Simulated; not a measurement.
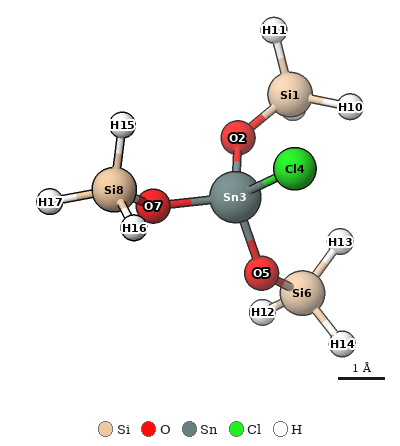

*The starting structure (ball-and-stick view, seen at a tilt; atoms are numbered from 1 in the order of the input). Sticks mark near contacts.*

# SnSi3H9ClO3: molecular dynamics (part 1 of 2)

System: SnSi3H9ClO3, SMILES [SiH3][O][Sn]([Cl])([O][SiH3])[O][SiH3].
Method: RKS BLYP-d3bjatm/def2-SVP.

The geometry comes from this level: PBE0-D4/def2-TZVP. Figures and captions count atoms from 1; the log counts them from 0 in places.

The input:
```yaml
crystal:
  periodic: [false, false, false]
  atoms:
    - {symbol: Si, position_ang: [1.587309, 0.634114, 2.320160]}
    - {symbol: O, position_ang: [0.270834, 0.197042, 1.435834]}
    - {symbol: Sn, position_ang: [-0.054515, -0.420802, -0.353112]}
    - {symbol: Cl, position_ang: [1.576656, -1.892064, -1.016460]}
    - {symbol: O, position_ang: [-0.113586, 1.095240, -1.527583]}
    - {symbol: Si, position_ang: [0.461133, 2.633905, -1.439541]}
    - {symbol: O, position_ang: [-1.770981, -1.264499, -0.398266]}
    - {symbol: Si, position_ang: [-2.325765, -2.802757, -0.585377]}
    - {symbol: H, position_ang: [1.402047, 2.026208, 2.800891]}
    - {symbol: H, position_ang: [2.820778, 0.560740, 1.490593]}
    - {symbol: H, position_ang: [1.723456, -0.281297, 3.480851]}
    - {symbol: H, position_ang: [-0.625688, 3.561409, -1.035304]}
    - {symbol: H, position_ang: [1.562599, 2.719638, -0.439954]}
    - {symbol: H, position_ang: [0.977831, 3.017964, -2.775712]}
    - {symbol: H, position_ang: [-1.664765, -3.719036, 0.381787]}
    - {symbol: H, position_ang: [-2.059413, -3.290479, -1.963873]}
    - {symbol: H, position_ang: [-3.786729, -2.775726, -0.334735]}
basis:
  gaussian: {orbitals: def2-SVP}
hamiltonian: {xc: {name: BLYP}, dispersion: d3bjatm}
md: {timestep: 2 fs, n_steps: 20, ensemble: nvt_langevin, temperature: 1000, initial_velocities: maxwell_boltzmann, friction: 0.01, seed: 599}
```

Run on 4 CPU threads, shared host.

Command:
```bash
dft run in.yaml --threads 4 --pin off --events-out ev --progress --plain --max-ram 66560MiB --backend cuda --devices 0, --max-vram 37GiB
```

What the program printed:
```
Functional definition: BLYP
  name "BLYP"
  cite "Becke, Phys. Rev. A 38, 3098 (1988) doi:10.1103/PhysRevA.38.3098"
  cite "Lee, Yang & Parr, Phys. Rev. B 37, 785 (1988) doi:10.1103/PhysRevB.37.785"
  parameter beta = 0.0042
  parameter a = 0.04918
  parameter b = 0.132
  parameter c = 0.2533
  parameter d = 0.349
  exchange = b88_x(beta = beta)
  correlation = lyp_c(a = a, b = b, c = c, d = d)
2025 factors; their error is unknown
mean field evaluation 1: about -48239.4990 eV, gradient 1.0e2 eV
mean field evaluation 2: about -48108.0550 eV, gradient 2.6e2 eV
mean field evaluation 4: about -48257.9137 eV, gradient 2.4e1 eV
mean field evaluation 8: about -48259.4377 eV, gradient 1.8e-1 eV
mean field evaluation 16: about -48259.3128 eV, gradient 2.4e-3 eV
mean field -48259.31283113 eV, -1773.4970352069 hartree, gradient 5.9e-5 eV, S^2 0.000000; 0 other end points of the search recorded, 0 dependent functions left out
the calculation of the forces begins
reference -48259.31338185 eV, -1773.4970554454 hartree; 57, 57 occupied and 128, 128 virtual orbitals, 2025 factors
md step     0: t =     0.00 fs  T =   941.2 K  F+E_penalty+E_count = -48260.42062544 eV  E_kin = 2.068160 eV  (31 SCF iters)
these checks for a lower state are left out or cut short: starts, cluster_reference, orbital_swaps, neighbouring_geometries, increment
2025 factors; their error is unknown
mean field -48259.02488414 eV, -1773.4864533501 hartree, gradient 2.0e-5 eV, S^2 0.000000; 0 other end points of the search recorded, 0 dependent functions left out
[... from here on the field's lines of each further geometry are left out, up to the last ...]
md step     1: t =     2.00 fs  T =   866.1 K  F+E_penalty+E_count = -48260.14414545 eV  E_kin = 1.903267 eV  (32 SCF iters, 5 dispersion substeps)
md step     2: t =     4.00 fs  T =   621.0 K  F+E_penalty+E_count = -48259.79894384 eV  E_kin = 1.364542 eV  (31 SCF iters, 5 dispersion substeps)
md step     3: t =     6.00 fs  T =   598.9 K  F+E_penalty+E_count = -48259.64530468 eV  E_kin = 1.316098 eV  (32 SCF iters, 5 dispersion substeps)
md step     4: t =     8.00 fs  T =   586.3 K  F+E_penalty+E_count = -48259.58826523 eV  E_kin = 1.288277 eV  (31 SCF iters, 5 dispersion substeps)
md step     5: t =    10.00 fs  T =   584.8 K  F+E_penalty+E_count = -48259.44245809 eV  E_kin = 1.285012 eV  (32 SCF iters, 5 dispersion substeps)
md step     6: t =    12.00 fs  T =   516.2 K  F+E_penalty+E_count = -48259.34350069 eV  E_kin = 1.134239 eV  (32 SCF iters, 5 dispersion substeps)
md step     7: t =    14.00 fs  T =   617.5 K  F+E_penalty+E_count = -48259.61947930 eV  E_kin = 1.356893 eV  (32 SCF iters, 5 dispersion substeps)
md step     8: t =    16.00 fs  T =   729.4 K  F+E_penalty+E_count = -48259.81223146 eV  E_kin = 1.602889 eV  (31 SCF iters, 5 dispersion substeps)
md step     9: t =    18.00 fs  T =   702.8 K  F+E_penalty+E_count = -48259.79164769 eV  E_kin = 1.544303 eV  (31 SCF iters, 5 dispersion substeps)
md step    10: t =    20.00 fs  T =   831.2 K  F+E_penalty+E_count = -48259.85389366 eV  E_kin = 1.826545 eV  (33 SCF iters, 5 dispersion substeps)
md step    11: t =    22.00 fs  T =   832.2 K  F+E_penalty+E_count = -48260.00416476 eV  E_kin = 1.828653 eV  (33 SCF iters, 5 dispersion substeps)
md step    12: t =    24.00 fs  T =   850.1 K  F+E_penalty+E_count = -48260.02266220 eV  E_kin = 1.868033 eV  (32 SCF iters, 5 dispersion substeps)
md step    13: t =    26.00 fs  T =   698.2 K  F+E_penalty+E_count = -48259.80860489 eV  E_kin = 1.534234 eV  (33 SCF iters, 5 dispersion substeps)
md step    14: t =    28.00 fs  T =   631.4 K  F+E_penalty+E_count = -48259.71319629 eV  E_kin = 1.387536 eV  (33 SCF iters, 5 dispersion substeps)
md step    15: t =    30.00 fs  T =   618.9 K  F+E_penalty+E_count = -48259.72331656 eV  E_kin = 1.359991 eV  (33 SCF iters, 5 dispersion substeps)
md step    16: t =    32.00 fs  T =   639.4 K  F+E_penalty+E_count = -48259.66447010 eV  E_kin = 1.404954 eV  (33 SCF iters, 5 dispersion substeps)
md step    17: t =    34.00 fs  T =   579.0 K  F+E_penalty+E_count = -48259.40317245 eV  E_kin = 1.272310 eV  (33 SCF iters, 5 dispersion substeps)
md step    18: t =    36.00 fs  T =   479.4 K  F+E_penalty+E_count = -48259.19587753 eV  E_kin = 1.053477 eV  (33 SCF iters, 5 dispersion substeps)
md step    19: t =    38.00 fs  T =   423.1 K  F+E_penalty+E_count = -48259.17222256 eV  E_kin = 0.929718 eV  (35 SCF iters, 5 dispersion substeps)
the calculation of the forces begins
reference -48258.16401312 eV, -1773.4548169238 hartree; 57, 57 occupied and 128, 128 virtual orbitals, 2025 factors
2025 factors; their error is unknown
mean field evaluation 192: about -48256.6553 eV, gradient 2.7e1 eV
mean field -48258.16346097 eV, -1773.4547966327 hartree, gradient 1.2e-5 eV, S^2 0.000000; 1 other end points of the search recorded, 0 dependent functions left out
the calculation of the forces begins
reference -48258.16401312 eV, -1773.4548169238 hartree; 57, 57 occupied and 128, 128 virtual orbitals, 2025 factors
md step    20: t =    40.00 fs  T =   520.0 K  F+E_penalty+E_count = -48259.27655685 eV  E_kin = 1.142599 eV  (34 SCF iters, 5 dispersion substeps)
```

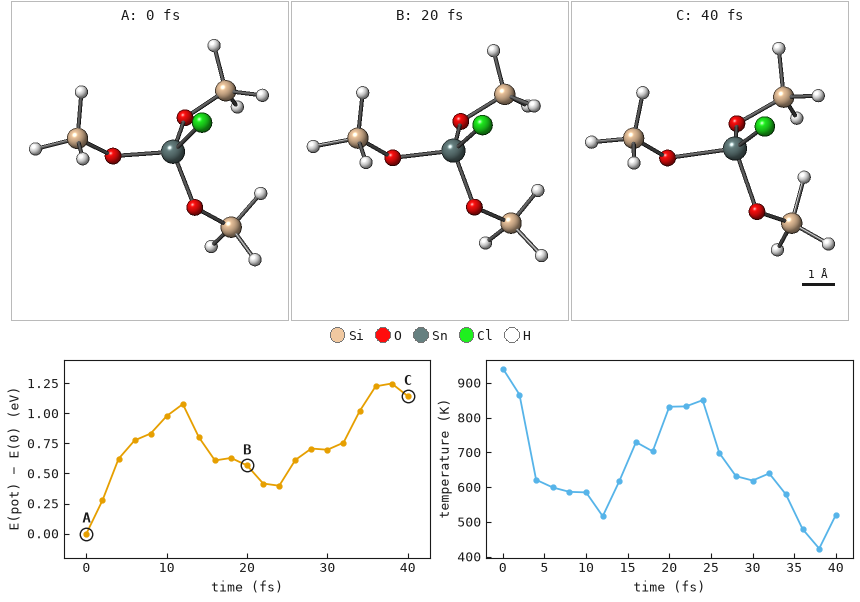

*Frames of the molecular dynamics (ball-and-stick, seen at a tilt) above the curves, on which the letters mark them.*

The trajectory kept here has 21 frames over 40 fs. The temperature starts at 941 K, ranges from 423 to 941 K and averages 646 K over the second half. The potential energy ends 1.144 eV above its first value. After an unweighted best fit of the last frame on the first, the root-mean-square displacement is 0.34 Å, and H13 has moved furthest (0.69 Å).

```
Total energy: -48259.27710900 eV, -1773.4957224428 hartree
Atom 0 at     1.660927     0.515918     2.198559 Å, force     0.434696     0.779923     1.406741 eV/Å
Atom 1 at     0.055039     0.309797     1.595623 Å, force     1.360613    -0.914184    -0.874723 eV/Å
Atom 2 at     0.065281    -0.456518    -0.305298 Å, force    -3.630177     1.754740    -0.473938 eV/Å
Atom 3 at     1.542704    -1.868115    -1.390274 Å, force     0.520794    -0.543420    -0.103562 eV/Å
Atom 4 at    -0.039248     1.240886    -1.585884 Å, force    -0.537050    -1.693340     0.378264 eV/Å
Atom 5 at     0.625527     2.684373    -1.094836 Å, force    -0.147168    -0.196741     2.031570 eV/Å
Atom 6 at    -2.000683    -1.079459    -0.266336 Å, force     1.910042    -0.483688    -0.296645 eV/Å
Atom 7 at    -2.550467    -2.678257    -0.580541 Å, force     0.596363     0.074599    -0.613601 eV/Å
Atom 8 at     1.555219     2.015952     2.698990 Å, force     0.518044    -1.242746    -0.304048 eV/Å
Atom 9 at     2.884800     0.168976     1.298171 Å, force    -0.912070     0.466774    -0.090421 eV/Å
Atom 10 at     2.044547    -0.476271     3.332887 Å, force    -0.617027     0.554484    -0.351087 eV/Å
Atom 11 at    -0.310607     3.858801    -0.733797 Å, force     0.185626    -0.747698    -0.016751 eV/Å
Atom 12 at     1.436038     2.129782     0.106513 Å, force    -0.124532     1.022291    -0.279027 eV/Å
Atom 13 at     1.549857     3.227601    -2.030613 Å, force     0.942012     0.447957    -1.158833 eV/Å
Atom 14 at    -1.693541    -3.793885     0.040553 Å, force    -0.254906     0.500624     0.008076 eV/Å
Atom 15 at    -2.574865    -3.052866    -2.083005 Å, force    -0.004558     0.326266     0.605759 eV/Å
Atom 16 at    -3.933340    -2.685116    -0.050404 Å, force    -0.240703    -0.105841     0.132226 eV/Å
Dipole moment:     0.401309    -0.145904     0.076193 e Å
```

Trajectory as extended XYZ (Å, eV, eV/Å), 21 frames, from step=0 to step=20:
```
17
Properties=species:S:1:pos:R:3:forces:R:3 step=0 time_fs=0.0 energy=-48260.42062 temperature=941.2
Si    1.5873    0.6341    2.3202    0.7837   0.2715   0.5318
O     0.2708    0.1970    1.4358   -0.7695   0.1433   0.6576
Sn   -0.0545   -0.4208   -0.3531    0.2850  -0.3051  -0.1287
Cl    1.5767   -1.8921   -1.0165    0.8182  -0.7351  -0.3215
O    -0.1136    1.0952   -1.5276   -0.4710  -0.0345  -0.9525
Si    0.4611    2.6339   -1.4395    0.3235   0.9417   0.0327
O    -1.7710   -1.2645   -0.3983   -0.9036   0.5458   0.1149
Si   -2.3258   -2.8028   -0.5854   -0.3371  -0.9255  -0.1200
H     1.4020    2.0262    2.8009   -0.0067   0.2454   0.1052
H     2.8208    0.5607    1.4906    0.2382  -0.0067  -0.1176
H     1.7235   -0.2813    3.4809    0.0512  -0.1506   0.2268
H    -0.6257    3.5614   -1.0353   -0.1763   0.1988   0.0726
H     1.5626    2.7196   -0.4400    0.2013   0.0494   0.1689
H     0.9778    3.0180   -2.7757    0.1002   0.0965  -0.2319
H    -1.6648   -3.7190    0.3818    0.0960  -0.1961   0.1666
H    -2.0594   -3.2905   -1.9639    0.0271  -0.1224  -0.2461
H    -3.7867   -2.7757   -0.3347   -0.2602  -0.0163   0.0411
17
Properties=species:S:1:pos:R:3:forces:R:3 step=1 time_fs=2.0 energy=-48260.14414 temperature=866.1
Si    1.5875    0.6243    2.3083    0.7876   1.3581   0.0380
O     0.2666    0.1968    1.4310   -0.9294   0.3146   1.0050
Sn   -0.0572   -0.4226   -0.3503    0.8367  -0.1939  -0.2334
Cl    1.5668   -1.8873   -1.0378    0.8576  -0.7665  -0.3178
O    -0.1073    1.0904   -1.5188   -0.3911  -0.0148  -1.0029
Si    0.4749    2.6229   -1.4067   -0.2046   1.3468  -1.7370
O    -1.7494   -1.2555   -0.3975   -1.6533   0.3774   0.1709
Si   -2.3294   -2.7830   -0.5776    0.0125  -0.8820  -1.1497
H     1.4752    2.0634    2.8413   -0.0293  -0.5850  -0.2239
H     2.7578    0.5071    1.4105    0.4636   0.1312  -0.1746
H     1.7881   -0.3009    3.3926    0.0635  -0.6627   0.9745
H    -0.6894    3.5010   -1.0184    0.2715   0.1217  -0.0240
H     1.5456    2.7045   -0.4238    0.6502   0.1470   0.5567
H     1.0042    3.0031   -2.8544   -0.3423  -0.1415   1.1903
H    -1.6083   -3.6554    0.3582    0.1326  -0.5152   0.3683
H    -2.0372   -3.2269   -2.0154   -0.1993  -0.0260   0.4620
H    -3.7852   -2.7813   -0.3292   -0.3266  -0.0093   0.0977
17
Properties=species:S:1:pos:R:3:forces:R:3 step=2 time_fs=4.0 energy=-48259.79894 temperature=621.0
Si    1.5905    0.6179    2.2970    1.1887   1.5518   0.0127
O     0.2636    0.1963    1.4302   -1.0705   0.4620   1.2962
Sn   -0.0577   -0.4240   -0.3471    1.3454  -0.1372  -0.2448
Cl    1.5574   -1.8838   -1.0589    0.8902  -0.7944  -0.3163
O    -0.1022    1.0842   -1.5096   -0.2725   0.1777  -1.0709
Si    0.4871    2.6146   -1.3773   -0.3178   1.3922  -2.1900
O    -1.7327   -1.2436   -0.3961   -2.3824   0.1008   0.2037
Si   -2.3355   -2.7657   -0.5719    0.3448  -0.8552  -1.5493
H     1.5615    2.0884    2.8764   -0.1497  -1.0880  -0.4701
H     2.7131    0.4546    1.3325    0.4362   0.2662  -0.0445
H     1.8500   -0.3376    3.3457   -0.0013  -0.6007   0.9773
H    -0.7311    3.4487   -0.9991    0.5518   0.1359  -0.0462
H     1.5646    2.6992   -0.3880    0.4858   0.1625   0.4065
H     1.0132    2.9852   -2.8918   -0.4551  -0.1680   1.7476
H    -1.5523   -3.6069    0.3549   -0.0477  -0.5463   0.2635
H    -2.0089   -3.1635   -2.0565   -0.4108  -0.0361   0.9466
H    -3.7986   -2.7782   -0.3150   -0.1351  -0.0232   0.0780
17
Properties=species:S:1:pos:R:3:forces:R:3 step=3 time_fs=6.0 energy=-48259.64530 temperature=598.9
Si    1.5964    0.6141    2.2872    1.9510   0.8584   0.2108
O     0.2627    0.1974    1.4354   -1.2548   0.5051   1.3555
Sn   -0.0566   -0.4251   -0.3448    1.8192  -0.0260  -0.0950
Cl    1.5496   -1.8809   -1.0801    0.9104  -0.8153  -0.3176
O    -0.0973    1.0807   -1.5009   -0.1902   0.2466  -1.1181
Si    0.4979    2.6076   -1.3541    0.0777   1.3292  -1.5913
O    -1.7200   -1.2300   -0.3934   -3.0453  -0.1947   0.2483
Si   -2.3428   -2.7497   -0.5671    0.5918  -0.8429  -1.3077
H     1.6410    2.0779    2.9000   -0.2803  -1.1377  -0.5643
H     2.6880    0.4126    1.2481    0.1740   0.3928   0.3432
H     1.9061   -0.3856    3.3403   -0.1764  -0.0546   0.3912
H    -0.7523    3.3980   -0.9782    0.6453   0.2516  -0.0150
H     1.6124    2.7018   -0.3327   -0.1724   0.1102  -0.1752
H     1.0056    2.9577   -2.8607   -0.3576  -0.0463   1.6412
H    -1.5005   -3.5795    0.3572   -0.3692  -0.3916   0.0279
H    -1.9789   -3.0990   -2.0565   -0.5488  -0.1666   0.9444
H    -3.8242   -2.7781   -0.3012    0.2256  -0.0182   0.0217
17
Properties=species:S:1:pos:R:3:forces:R:3 step=4 time_fs=8.0 energy=-48259.58826 temperature=586.3
Si    1.6054    0.6109    2.2792    2.4906  -0.3011   0.1725
O     0.2592    0.1994    1.4447   -1.3241   0.5348   1.3308
Sn   -0.0539   -0.4259   -0.3434    2.1261   0.0645   0.1192
Cl    1.5425   -1.8796   -1.1030    0.9111  -0.8257  -0.3144
O    -0.0909    1.0783   -1.4942   -0.1401   0.2382  -1.1363
Si    0.5065    2.6038   -1.3343    0.2135   1.0094  -0.4889
O    -1.7139   -1.2158   -0.3902   -3.4654  -0.3461   0.3127
Si   -2.3496   -2.7340   -0.5640    0.7704  -0.8215  -0.4908
H     1.7208    2.0189    2.9075   -0.3944  -0.6222  -0.4335
H     2.6724    0.3887    1.1734   -0.0451   0.4514   0.7114
H     1.9428   -0.4312    3.3520   -0.3216   0.4366  -0.1815
H    -0.7641    3.3482   -0.9504    0.6386   0.4201   0.0221
H     1.6539    2.7031   -0.2850   -0.6397   0.0797  -0.5689
H     0.9872    2.9115   -2.7727   -0.0543   0.2790   0.8400
H    -1.4570   -3.5683    0.3562   -0.6937  -0.1900  -0.1782
H    -1.9632   -3.0403   -2.0051   -0.5138  -0.4082   0.2793
H    -3.8431   -2.7810   -0.2961    0.4420   0.0011   0.0046
17
Properties=species:S:1:pos:R:3:forces:R:3 step=5 time_fs=10.0 energy=-48259.44246 temperature=584.8
Si    1.6158    0.6093    2.2727    2.5086  -1.6843  -0.2249
O     0.2494    0.2054    1.4560   -1.2361   0.5830   1.3108
Sn   -0.0498   -0.4266   -0.3415    2.1527   0.0467   0.3235
Cl    1.5373   -1.8807   -1.1267    0.8755  -0.8078  -0.2948
O    -0.0882    1.0767   -1.4888   -0.0719   0.3055  -1.1454
Si    0.5151    2.6040   -1.3136   -0.1579   0.3605   1.1769
O    -1.7171   -1.2022   -0.3849   -3.4736  -0.2740   0.3929
Si   -2.3557   -2.7187   -0.5629    0.9794  -0.7624   0.5607
H     1.7933    1.9371    2.9015   -0.4041   0.3939  -0.0658
H     2.6512    0.3676    1.1204   -0.0911   0.4674   0.8900
H     1.9636   -0.4571    3.3613   -0.3856   0.6576  -0.4948
H    -0.7649    3.3071   -0.9214    0.5438   0.6083   0.0614
H     1.6705    2.6979   -0.2509   -0.7843   0.0827  -0.6602
H     0.9823    2.8739   -2.6524    0.5037   0.7465  -0.8056
H    -1.4338   -3.5752    0.3344   -0.8579  -0.0491  -0.2088
H    -1.9585   -3.0005   -1.9363   -0.3201  -0.6717  -0.8660
H    -3.8333   -2.7764   -0.2915    0.2190  -0.0026   0.0502
17
Properties=species:S:1:pos:R:3:forces:R:3 step=6 time_fs=12.0 energy=-48259.34350 temperature=516.2
Si    1.6277    0.6081    2.2673    1.9202  -2.8951  -0.6756
O     0.2358    0.2147    1.4666   -1.0206   0.6367   1.3028
Sn   -0.0438   -0.4272   -0.3393    1.9066  -0.1547   0.5549
Cl    1.5331   -1.8828   -1.1495    0.8375  -0.7860  -0.2684
O    -0.0897    1.0714   -1.4846    0.0728   0.7594  -1.2259
Si    0.5257    2.6062   -1.2896   -0.6737  -0.2636   1.8899
O    -1.7273   -1.1910   -0.3795   -3.1220  -0.0426   0.4914
Si   -2.3623   -2.7037   -0.5593    1.1007  -0.7966   0.8035
H     1.8413    1.8643    2.8968   -0.2822   1.5425   0.4142
H     2.6193    0.3523    1.1082    0.1353   0.4376   0.7090
H     1.9722   -0.4637    3.3524   -0.3693   0.6153  -0.5162
H    -0.7560    3.2907   -0.8919    0.4816   0.6865   0.0595
H     1.6629    2.6854   -0.2314   -0.6405   0.0927  -0.4821
H     1.0163    2.8738   -2.5751    0.7998   0.9568  -1.7012
H    -1.4439   -3.5971    0.2874   -0.7666  -0.0331  -0.0115
H    -1.9669   -2.9833   -1.9040   -0.2065  -0.7550  -1.4852
H    -3.8166   -2.7716   -0.2905   -0.1733  -0.0007   0.1411
```

Timing: the run behind this (17 atoms in its input) took 60 s (wall time) on one NVIDIA H100 GPU, with 4 threads of AMD EPYC 7R13. The machine and GPU were shared with other jobs. The program was a development build.
